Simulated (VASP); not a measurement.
## Sb2Pd: pressure against volume, fitted and tested on a withheld row

System: Sb2Pd, 8 Sb and 4 Pd in the cell, space group Pa-3. From the study “Sb2Pd: structure and properties in VASP”.

Method: PBEsol; plane waves and PAW (Sb, Pd) (VASP 6.6.1). Settings shared by all rows: PAW datasets (Sb, Pd), PAW release PBE 64, 4×4×4 k-mesh, ENCUT 400 eV, ISMEAR 0, SIGMA 0.05 eV. The k-sampling is coarse for a metal, so the Fermi level, pressures and the shape of the cell carry errors. No search among competing phases was made, and a listed structure need not be the one stable at ambient conditions. All values are for a static lattice at zero temperature.

Each row is one run; the cell is scaled evenly and the fractional positions agree within 0.0002.

The table, with one value held back:

```csv
volume (Å³/atom),pressure (GPa)
21.138,7.50
21.588,4.70
22.038,?
22.488,0.00
22.937,-1.96
23.387,-3.70
23.837,-5.25
```

**Question.** Choose a law, fit it, and give the withheld pressure (volume = 22.038 Å³/atom).

**Law.** The bulk modulus is B = −dP/d ln V, and it changes with volume, so the pressure is fitted as a parabola in u = ln(V/22.488). In symbols, P = c0 + c1 u + c2 u², with pressure in GPa.

**Fit.** Least squares on 6 rows gives c0 = 0.0046342, c1 = -104.948 and c2 = 256.964.

```csv
volume (Å³/atom),u,computed,fit,computed − fit
21.138,-0.061909,7.50,7.487,0.013
21.588,-0.040844,4.70,4.720,-0.020
22.488,0,0.00,0.005,-0.005
22.937,0.019769,-1.96,-1.970,0.010
23.387,0.039198,-3.70,-3.714,0.014
23.837,0.058257,-5.25,-5.237,-0.013
```

At V = 22.488, where u = 0, the slope gives B = −dP/d ln V = 105 GPa. The fit crosses zero pressure at u = 4.4e-5, V = 22.49 Å³/atom.

**Prediction.** At volume = 22.038 Å³/atom, u = -0.020214, so the law predicts 2.231 GPa. The computed value is 2.21 GPa, 0.021 below the prediction (0.9 % of it). The row lies between fitted rows, so this is an interpolation. The miss is 1.6 times the rms residual of the fit, 0.013.

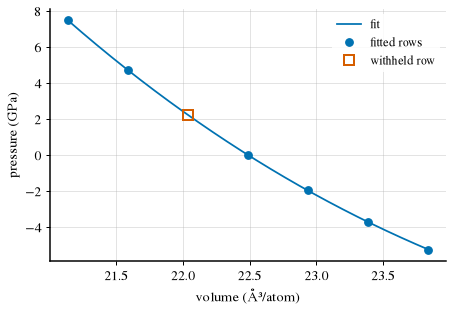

The rows, the fitted law and the withheld row.

Measured cost of this study's runs, whether or not they are used above (VASP, SCF, PBEsol, Sb2Pd, 12 atoms, k-mesh 4×4×4, cutoff 400 eV): 7 runs, 24 to 39 s each, on 8 MPI ranks of Intel Xeon Platinum 8259CL at 2.50GHz (Skylake/Cascade Lake), shared host.

[Lines on the potential files, build, host, timing and source positions are cut from VASP's logs without a mark.]

[Logs are printed without paths, hosts, clocks, repeated set-up lines and the standing remarks that a program may print on its own settings, such as how far it seeks lower states.]

[Hosts, paths, dates, database ids (printed as entryN), source tags and the programs' standing remarks are cut or masked in the printed files.]

[A measured line is paired with the nearest computed mode of its activity, which favours agreement.]

[In band tables of VASP the shares of atoms and orbitals are scaled to a sum of 1 inside the atoms' spheres.]
